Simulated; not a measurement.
**B₂+ (quartet): correlated methods under varied settings at distance B1–B2 = 4.444 Å**

What do other methods and options give for B₂+ (quartet) at this geometry, and how long do they take?

The runs use an electronic-structure code, Gaussian basis; the settings change from run to run.

29 further runs of the same task are left out: 8 for a known fault of the program, 15 that didn't finish, 6 set aside as unsound or not needed. Runs told in other sessions of the task aren't counted.

**1. What is computed**

The geometry derives from a PBE0/def2-TZVP stationary point (not a proven minimum). One bond is set to the value named and the two fragments are kept rigid.

2 atoms, charge 1, spin multiplicity 4.

Atoms are counted from 1 here; the program's logs count them from 0.

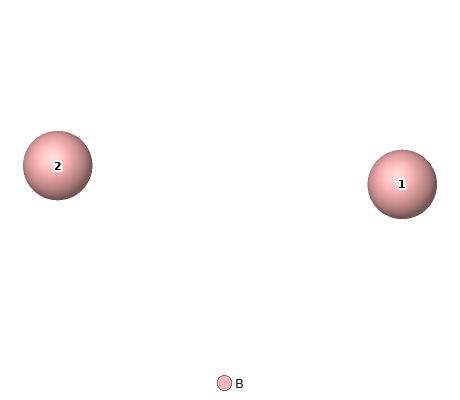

The structure; boron pink; atoms are numbered from 1 in the order of the file.

**2. CCSD(T)/6-31G**

Contents of in.yaml:

```yaml
crystal:
  periodic: [false, false, false]
  atoms:
    - {symbol: B, position_ang: [0.000000, 0.000000, 0.000000]}
    - {symbol: B, position_ang: [0.000000, 0.000000, 4.444000]}
basis:
  gaussian: {orbitals: 6-31G}
total_charge: 1
magnetization: {spin_polarized: true, initial_magnetization: 3}
hamiltonian: {xc: {name: r2SCAN}, pseudopotentials: {relativity: scalar}}
correlation: {method: ccsd_t, electrons: valence}
output: {forces: true}
```

Launch:

```sh
dft run in.yaml --threads 1 --pin off --events-out ev --progress --plain --max-ram 2393MiB
```

What it wrote, cut to the lines that bear on the results:

```text
Functional definition: r2SCAN
  name "r2SCAN"
  cite "Furness, Kaplan, Ning, Perdew & Sun, J. Phys. Chem. Lett. 11, 8208 (2020) doi:10.1021/acs.jpclett.0c02405"
  cite "Furness, Kaplan, Ning, Perdew & Sun, J. Phys. Chem. Lett. 11, 9248 (2020) doi:10.1021/acs.jpclett.0c03077"
  parent r2scan
[...]
252 factors; integrals over basis functions are off by at most 4.1e-4 eV
[...]
mean field -1330.35810089 eV, -48.8897584587 hartree, gradient 2.2e-6 eV, S^2 3.750946; 14 other end points of the search recorded, 0 dependent functions left out
2 core orbitals not correlated: weight in the atoms' cores, before any rotation towards them, 1.000 or more for the frozen orbitals, at most 0.000 for the correlated occupied ones
reference -1324.38552851 eV, -48.6702704719 hartree; 4, 1 occupied and 12, 15 virtual orbitals, 252 factors
second order -0.96202681 eV of doubles, -0.17238241 eV of singles
cycle   1  -1.13522034 eV  change   -4.4e-1 eV  update   8.0e-2
[...]
cycle  39  -2.30708326 eV  change    8.1e-8 eV  update   2.2e-8
perturbative correction -0.02398782 eV, -0.0008815359 hartree
WARN: these amplitudes may be one of several solutions (largest doubles amplitude 0.18, level shift 10.43 eV)
[...]
Total energy: -1326.71659958 eV, -48.7559357538 hartree
Relativity: scalar
Atom 0 at     0.000000     0.000000     0.000000 Å, force    -0.000000    -0.000000     0.133499 eV/Å
Atom 1 at     0.000000     0.000000     4.444000 Å, force     0.000000     0.000000    -0.133499 eV/Å
Dipole moment:    -0.000000    -0.000000     2.106802 e Å
```

Wall time 8.5 s (1 thread of Arm Neoverse V1, shared host).

From the report: ⟨S²⟩ of the determinant 3.751 (pure quartet: 3.75); correlation -2.3311 eV; T1 0.199; largest double amplitude 0.18. The orbitals are Kohn-Sham ones, so correlation energy and T1 don't compare with those on Hartree-Fock orbitals. The report flags that the cluster equations may have other roots.

**3. MP2 on UHF/def2-mTZVP**

Contents of in.yaml:

```yaml
crystal:
  periodic: [false, false, false]
  atoms:
    - {symbol: B, position_ang: [0.000000, 0.000000, 0.000000]}
    - {symbol: B, position_ang: [0.000000, 0.000000, 4.444000]}
basis:
  gaussian: {orbitals: def2-mTZVP}
total_charge: 1
magnetization: {spin_polarized: true, initial_magnetization: 3}
correlation: {method: mp2, electrons: all}
accuracy: high
scf: {lower_state_search: off}
output: {forces: true}
```

The command is unchanged.

What it wrote, cut to the lines that bear on the results:

```text
Functional definition: HF
  name "HF"
  cite "Fock, Z. Phys. 61, 126 (1930) doi:10.1007/BF01340294"
  parent pbe
[...]
646 factors; integrals over basis functions are off by at most 3.3e-9 eV
[...]
mean field -1324.96532376 eV, -48.6915775546 hartree, gradient 6.6e-8 eV, S^2 3.756350; 0 other end points of the search recorded, 0 dependent functions left out
reference -1324.96532376 eV, -48.6915775546 hartree; 6, 3 occupied and 32, 35 virtual orbitals, 646 factors
second order -1.95858477 eV of doubles, -0.00000000 eV of singles
[...]
Total energy: -1326.92390853 eV, -48.7635542173 hartree
Atom 0 at     0.000000     0.000000     0.000000 Å, force     0.000000     0.000000     0.115807 eV/Å
Atom 1 at     0.000000     0.000000     4.444000 Å, force    -0.000000     0.000000    -0.115807 eV/Å
Dipole moment:     0.000000     0.000000     2.020231 e Å
Checks for a lower state left out: starts, cluster_reference, orbital_swaps, neighbouring_geometries, increment
```

Wall time 0.51 s (1 thread of Arm Neoverse V1, shared host).

From the report: ⟨S²⟩ of the determinant 3.756 (pure quartet: 3.75).

**4. MRCISD+Q(relaxed)(5,7)/6-31G**

Contents of in.yaml:

```yaml
crystal:
  periodic: [false, false, false]
  atoms:
    - {symbol: B, position_ang: [0.000000, 0.000000, 0.000000]}
    - {symbol: B, position_ang: [0.000000, 0.000000, 4.444000]}
basis:
  gaussian: {orbitals: 6-31G}
total_charge: 1
magnetization: {spin_polarized: false, initial_magnetization: 3}
correlation: {method: fic_mrcisd_q_relaxed, electrons: outside_noble_gas, active_space: {window: {electrons: 5, orbitals: 7}}}
```

Same command.

What it wrote, cut to the lines that bear on the results:

```text
Functional definition: HF
  name "HF"
  cite "Fock, Z. Phys. 61, 126 (1930) doi:10.1007/BF01340294"
  parent pbe
[...]
252 factors; integrals over basis functions are off by at most 4.1e-4 eV
[...]
mean field -1324.64054276 eV, -48.6796420729 hartree, gradient 5.2e-6 eV, S^2 3.750000; 21 other end points of the search recorded, 0 dependent functions left out
[...]
reference -1323.12467174 eV, -48.6239348405 hartree; 6, 3 occupied and 12, 15 virtual orbitals, 252 factors
state -1326.19256168 eV, -48.7366777161 hartree
contracted CI cycle   1: correlation -0.00000000 eV, -0.0000000000 hartree, residual 2.57e0 eV
contracted CI cycle   2: correlation -0.18038863 eV, -0.0066291600 hartree, residual 3.97e-1 eV
contracted CI cycle   3: correlation -0.18583031 eV, -0.0068291378 hartree, residual 2.17e-1 eV
contracted CI cycle   4: correlation -0.18788494 eV, -0.0069046442 hartree, residual 1.31e-1 eV
contracted CI cycle   5: correlation -0.18891395 eV, -0.0069424596 hartree, residual 9.43e-2 eV
contracted CI cycle   6: correlation -0.18928761 eV, -0.0069561913 hartree, residual 6.28e-2 eV
contracted CI cycle   7: correlation -0.18942018 eV, -0.0069610632 hartree, residual 2.50e-2 eV
contracted CI cycle   8: correlation -0.18943830 eV, -0.0069617290 hartree, residual 6.95e-3 eV
contracted CI cycle   9: correlation -0.18943943 eV, -0.0069617706 hartree, residual 2.86e-3 eV
contracted CI cycle  10: correlation -0.18943966 eV, -0.0069617790 hartree, residual 9.55e-4 eV
state -1326.19256168 eV, -48.7366777161 hartree; corrected -1326.38316437 eV, -48.7436822357 hartree
Total energy: -1326.38316437 eV, -48.7436822357 hartree
```

Wall time 1.8 s (1 thread of Arm Neoverse V1, shared host).

From the report: 58 determinants; active occupations 1.83, 1.00, 1.00, 1.00, 0.06, 0.06, 0.06.

**5. HF (UHF)/def2-SVP**

Contents of in.yaml:

```yaml
crystal:
  periodic: [false, false, false]
  atoms:
    - {symbol: B, position_ang: [0.000000, 0.000000, 0.000000]}
    - {symbol: B, position_ang: [0.000000, 0.000000, 4.444000]}
basis:
  gaussian: {orbitals: def2-SVP, point_charges: [{charge: 0.50, position_ang: [3.116, 0.909, 0.888]}]}
total_charge: 1
magnetization: {spin_polarized: true, initial_magnetization: 3}
hamiltonian: {xc: hf}
output: {orbitals: {seedname: orbitals}}
```

Launched as before.

What it wrote, cut to the lines that bear on the results:

```text
Functional definition: HF
  name "HF"
  cite "Fock, Z. Phys. 61, 126 (1930) doi:10.1007/BF01340294"
  parent pbe
[...]
288 factors; integrals over basis functions are off by at most 7.8e-4 eV
[...]
mean field -1321.97388078 eV, -48.5816440526 hartree, gradient 6.5e-6 eV, S^2 3.771635; 5 other end points of the search recorded, 0 dependent functions left out
reference -1321.97388078 eV, -48.5816440526 hartree; 6, 3 occupied and 22, 25 virtual orbitals, 288 factors
Total energy: -1321.97388078 eV, -48.5816440526 hartree
```

Wall time 0.6 s (1 thread of Arm Neoverse V1, shared host).

From the report: ⟨S²⟩ of the determinant 3.772 (pure quartet: 3.75).

**6. BCCD(T)/pcseg-2**

Contents of in.yaml:

```yaml
crystal:
  periodic: [false, false, false]
  atoms:
    - {symbol: B, position_ang: [0.000000, 0.000000, 0.000000]}
    - {symbol: B, position_ang: [0.000000, 0.000000, 4.444000]}
basis:
  gaussian: {orbitals: pcseg-2}
total_charge: 1
magnetization: {spin_polarized: true, initial_magnetization: 3}
hamiltonian: {xc: {name: PBE0}}
correlation: {method: bccd_t, electrons: valence}
scf: {omitted_lower_state_checks: [cluster_reference]}
```

Same command.

What it wrote, cut to the lines that bear on the results:

```text
Functional definition: PBE0
  name "PBE0"
  cite "Adamo & Barone, J. Chem. Phys. 110, 6158 (1999) doi:10.1063/1.478522"
  cite "Perdew, Burke & Ernzerhof, Phys. Rev. Lett. 77, 3865 (1996) doi:10.1103/PhysRevLett.77.3865"
  parent pbe
[...]
358 factors; integrals over basis functions are off by at most 1.1e-3 eV
[...]
mean field -1328.86490787 eV, -48.8348846271 hartree, gradient 7.9e-7 eV, S^2 3.751864; 14 other end points of the search recorded, 0 dependent functions left out
2 core orbitals not correlated: weight in the atoms' cores, before any rotation towards them, 1.000 or more for the frozen orbitals, at most 0.000 for the correlated occupied ones
reference -1324.30652465 eV, -48.6673671338 hartree; 4, 1 occupied and 54, 57 virtual orbitals, 358 factors
second order -1.46364795 eV of doubles, -0.16295770 eV of singles
cycle   1  -1.65012652 eV  change   -5.4e-1 eV  update   7.6e-2
[...]
cycle  26  -2.54648036 eV  change   -4.0e-8 eV  update   1.3e-6
perturbative correction -0.00921001 eV, -0.0003384615 hartree
WARN: these amplitudes may be one of several solutions (largest doubles amplitude 0.15, level shift 9.44 eV)
Total energy: -1326.86221502 eV, -48.7612870225 hartree
Checks for a lower state left out: cluster_reference
```

Run time: 11 s. Hardware: 1 thread of Arm Neoverse V1, shared host.

From the report: ⟨S²⟩ of the determinant 3.752 (pure quartet: 3.75); correlation -2.5557 eV; largest double amplitude 0.15. The report flags that the cluster equations may have other roots.

**7. BCCD on ROHF/cc-pVTZ**

Contents of in.yaml:

```yaml
crystal:
  periodic: [false, false, false]
  atoms:
    - {symbol: B, position_ang: [0.000000, 0.000000, 0.000000]}
    - {symbol: B, position_ang: [0.000000, 0.000000, 4.444000]}
basis:
  gaussian: {orbitals: cc-pVTZ}
total_charge: 1
magnetization: {spin_polarized: false, initial_magnetization: 3}
correlation: {method: bccd, electrons: outside_noble_gas, diis_vectors: 4}
scf: {lower_state_search: off}
```

The command is unchanged.

What it wrote, cut to the lines that bear on the results:

```text
Functional definition: HF
  name "HF"
  cite "Fock, Z. Phys. 61, 126 (1930) doi:10.1007/BF01340294"
  parent pbe
[...]
350 factors; integrals over basis functions are off by at most 5.1e-4 eV
[...]
mean field -1324.98860237 eV, -48.6924330276 hartree, gradient 2.4e-6 eV, S^2 3.750000; 0 other end points of the search recorded, 0 dependent functions left out
2 core orbitals not correlated: weight in the atoms' cores, before any rotation towards them, 1.000 or more for the frozen orbitals, at most 0.000 for the correlated occupied ones
reference -1324.98860237 eV, -48.6924330276 hartree; 4, 1 occupied and 54, 57 virtual orbitals, 350 factors
second order -1.30374768 eV of doubles, -0.00006839 eV of singles
cycle   1  -1.71126931 eV  change   -4.1e-1 eV  update   7.5e-2
[...]
cycle  19  -2.08887499 eV  change   -1.8e-6 eV  update   5.8e-6
Total energy: -1327.07747737 eV, -48.7691977677 hartree
Checks for a lower state left out: stability, starts, cluster_reference, orbital_swaps, neighbouring_geometries, increment
```

Wall time 1.1 s (1 thread of Arm Neoverse V1, shared host).

From the report: correlation -2.0889 eV; largest double amplitude 0.15.

**8. CCSD(T) on UHF/6-31G***

Contents of in.yaml:

```yaml
crystal:
  periodic: [false, false, false]
  atoms:
    - {symbol: B, position_ang: [0.000000, 0.000000, 0.000000]}
    - {symbol: B, position_ang: [0.000000, 0.000000, 4.444000]}
basis:
  gaussian: {orbitals: "6-31G*"}
total_charge: 1
magnetization: {spin_polarized: true, initial_magnetization: 3}
correlation: {method: ccsd_t, electrons: all}
scf: {lower_state_search: full}
output: {forces: true}
```

The command is unchanged.

What it wrote, cut to the lines that bear on the results:

```text
Functional definition: HF
  name "HF"
  cite "Fock, Z. Phys. 61, 126 (1930) doi:10.1007/BF01340294"
  parent pbe
[...]
278 factors; integrals over basis functions are off by at most 1.1e-3 eV
[...]
mean field -1324.68706460 eV, -48.6813517187 hartree, gradient 1.8e-6 eV, S^2 3.753524; 29 other end points of the search recorded, 0 dependent functions left out
determinant -1324.68706460 eV, -48.6813517187 hartree, with singles and doubles -1326.81955309 eV, -48.7597192254 hartree
determinant -1324.51902134 eV, -48.6751762431 hartree, with singles and doubles -1326.63829160 eV, -48.7530579885 hartree
determinant -1323.66660299 eV, -48.6438504464 hartree, with singles and doubles -1325.51503195 eV, -48.7117789576 hartree
determinant -1323.54261090 eV, -48.6392938211 hartree, with singles and doubles -1325.39595797 eV, -48.7074030697 hartree
[...]
determinant -1319.60560250 eV, -48.4946114312 hartree, with singles and doubles -1325.57206098 eV, -48.7138747359 hartree
determinant -1324.68706460 eV, -48.6813517187 hartree, with singles and doubles -1326.81720679 eV, -48.7596330005 hartree
determinant -1324.51902134 eV, -48.6751762431 hartree, with singles and doubles -1326.63728531 eV, -48.7530210081 hartree
reference -1324.68706460 eV, -48.6813517187 hartree; 6, 3 occupied and 24, 27 virtual orbitals, 278 factors
second order -1.35280627 eV of doubles, -0.00000000 eV of singles
cycle   1  -2.13014227 eV  change   -7.2e-8 eV  update   2.0e-6
[...]
cycle  10  -2.13014245 eV  change    5.5e-8 eV  update   6.2e-8
perturbative correction -0.00690517 eV, -0.0002537604 hartree
[...]
Total energy: -1326.82411222 eV, -48.7598867705 hartree
Atom 0 at     0.000000     0.000000     0.000000 Å, force    -0.000000    -0.000000     0.174534 eV/Å
Atom 1 at     0.000000     0.000000     4.444000 Å, force    -0.000000     0.000000    -0.174534 eV/Å
Dipole moment:     0.000000     0.000000     2.013787 e Å
```

Run time: 4.2 s. Hardware: 1 thread of Arm Neoverse V1, shared host.

From the report: ⟨S²⟩ of the determinant 3.754 (pure quartet: 3.75); correlation -2.1370 eV; T1 0.017; largest double amplitude 0.16.

**9. CASCI(9,6)/6-31G**

Contents of in.yaml:

```yaml
crystal:
  periodic: [false, false, false]
  atoms:
    - {symbol: B, position_ang: [0.000000, 0.000000, 0.000000]}
    - {symbol: B, position_ang: [0.000000, 0.000000, 4.444000]}
basis:
  gaussian: {orbitals: 6-31G}
total_charge: 1
magnetization: {spin_polarized: false, initial_magnetization: 3}
correlation: {active_space: {window: {electrons: 9, orbitals: 6}, fixed_orbitals: true}}
accuracy: high
scf: {lower_state_search: full}
output: {forces: true}
```

Launched as before.

What it wrote, cut to the lines that bear on the results:

```text
Functional definition: HF
  name "HF"
  cite "Fock, Z. Phys. 61, 126 (1930) doi:10.1007/BF01340294"
  parent pbe
[...]
398 factors; integrals over basis functions are off by at most 2.5e-9 eV
[...]
mean field -1324.64054510 eV, -48.6796421588 hartree, gradient 8.2e-8 eV, S^2 3.750000; 28 other end points of the search recorded, 0 dependent functions left out
reference -1324.64054510 eV, -48.6796421588 hartree; 6, 3 occupied and 12, 15 virtual orbitals, 398 factors
state -1324.64054510 eV, -48.6796421589 hartree
[...]
Total energy: -1324.64054510 eV, -48.6796421589 hartree
Atom 0 at     0.000000     0.000000     0.000000 Å, force     0.000000     0.000000     0.126500 eV/Å
Atom 1 at     0.000000     0.000000     4.444000 Å, force    -0.000000    -0.000000    -0.126500 eV/Å
Dipole moment:    -0.000000     0.000000    -2.109250 e Å
```

It took 0.57 s on 1 thread of Arm Neoverse V1, shared host.

From the report: 10 determinants; active occupations 2.00, 2.00, 2.00, 1.00, 1.00, 1.00. With so small a space the active step adds no correlation: the energy is the mean field's.

**10. HF (ROHF)/def2-mTZVP**

Contents of in.yaml:

```yaml
crystal:
  periodic: [false, false, false]
  atoms:
    - {symbol: B, position_ang: [0.000000, 0.000000, 0.000000]}
    - {symbol: B, position_ang: [0.000000, 0.000000, 4.444000]}
basis:
  gaussian: {orbitals: def2-mTZVP}
total_charge: 1
magnetization: {spin_polarized: false, initial_magnetization: 3}
hamiltonian: {xc: hf}
accuracy: high
output: {orbitals: {seedname: orbitals}}
```

Same command.

What it wrote, cut to the lines that bear on the results:

```text
Functional definition: HF
  name "HF"
  cite "Fock, Z. Phys. 61, 126 (1930) doi:10.1007/BF01340294"
  parent pbe
[...]
646 factors; integrals over basis functions are off by at most 3.3e-9 eV
[...]
mean field -1324.96302223 eV, -48.6914929747 hartree, gradient 2.3e-8 eV, S^2 3.750000; 7 other end points of the search recorded, 0 dependent functions left out
reference -1324.96302223 eV, -48.6914929747 hartree; 6, 3 occupied and 32, 35 virtual orbitals, 646 factors
Total energy: -1324.96302223 eV, -48.6914929747 hartree
```

Wall time 0.63 s (1 thread of Arm Neoverse V1, shared host).

**11. The runs in one table**

Where basis and cores are those of an earlier FCI/cc-pVTZ run (-1327.0931 eV), and the records show the same count of frozen orbitals and kind of state, the miss against it is given; a blank cell means that this couldn't be shown. † marks a result that the program doubts.

```tsv
level	correlated	functions	energy (eV)	from FCI (meV)	time
CCSD(T)/6-31G (on r2SCAN orbitals, relativity set) †	valence	18	-1326.7166		8.5 s
MP2 on UHF/def2-mTZVP	all	38	-1326.9239		0.51 s
MRCISD+Q(relaxed)(5,7)/6-31G	outside noble gas	18	-1326.3832		1.8 s
HF (UHF)/def2-SVP (beside a point charge)		28	-1321.9739		0.6 s
BCCD(T)/pcseg-2 (on PBE0 orbitals) †	valence	60	-1326.8622		11 s
BCCD on ROHF/cc-pVTZ	outside noble gas	60	-1327.0775	15.6	1.1 s
CCSD(T) on UHF/6-31G*	all	30	-1326.8241		4.2 s
CASCI(9,6)/6-31G		18	-1324.6405		0.57 s
HF (ROHF)/def2-mTZVP		38	-1324.9630		0.63 s
```

**12. What came out**

| quantity | value |
| --- | --- |
| runs | 9 |
| quickest | MP2 on UHF/def2-mTZVP, 0.51 s |
| slowest | BCCD(T)/pcseg-2 (on PBE0 orbitals) †, 11 s |

Total energies in different bases, with other cores or another treatment of relativity can't be set against each other. BCCD(T)/pcseg-2 (on PBE0 orbitals) † took 22 times as long as MP2 on UHF/def2-mTZVP; the jobs differ in more than the method.
